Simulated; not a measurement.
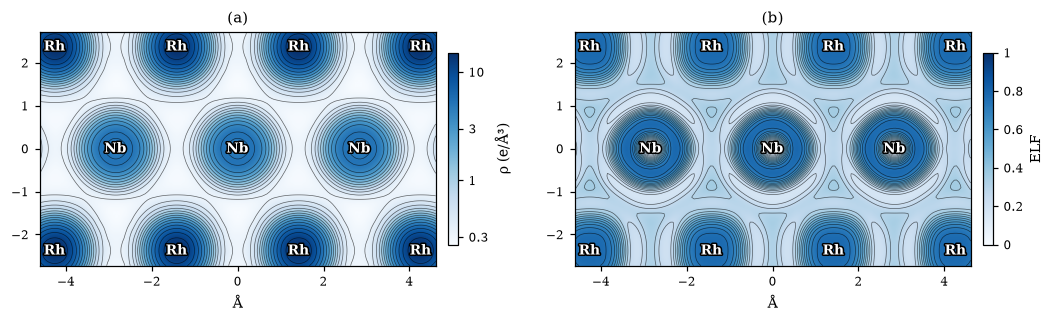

Figure. NbRh. (a) valence pseudo-density; (b) ELF on the (101) plane of the conventional cell.

Space group P4/mmm; computed pressure about 8 GPa in this cell; computed without spin polarisation.

Theory: DFT PBE, scalar-relativistic, plane waves, PAW.

### What does the map show?

The plane passes through Nb and Rh nuclei.
Nb–Rh (2.77 Å): ρ at the midpoint is about 0.33 e/Å³; the ELF is about 0.25 at the midpoint: no shared electron pair shows on this line.
Rh–Rh (2.84 Å): the density is about 0.31 e/Å³ at the midpoint; the ELF is about 0.30 at the midpoint.
Nb–Nb (2.84 Å): the density is about 0.31 e/Å³ at the midpoint; the ELF is about 0.30 at the midpoint: no shared electron pair shows on this line.
Between the atoms the lowest density in this plane is 0.26 e/Å³.
The features right at Nb and Rh lie inside the PAW spheres, where the map follows smoothed inner orbitals and isn't to be read closely.

### Does the calculation give a band gap?

It is metallic or semimetallic at this level of theory: no gap opens.

Timing: the PBE single point behind this (2 atoms in its input) took 11 s of wall time on one thread of Arm Neoverse V1. Command: `dft run input.yaml --threads 1 --pin off --max-ram 2560MiB --backend cpu --events-out ev --progress --plain --runs-dir out`. The host was shared, so the time is rough. The program was a development build.
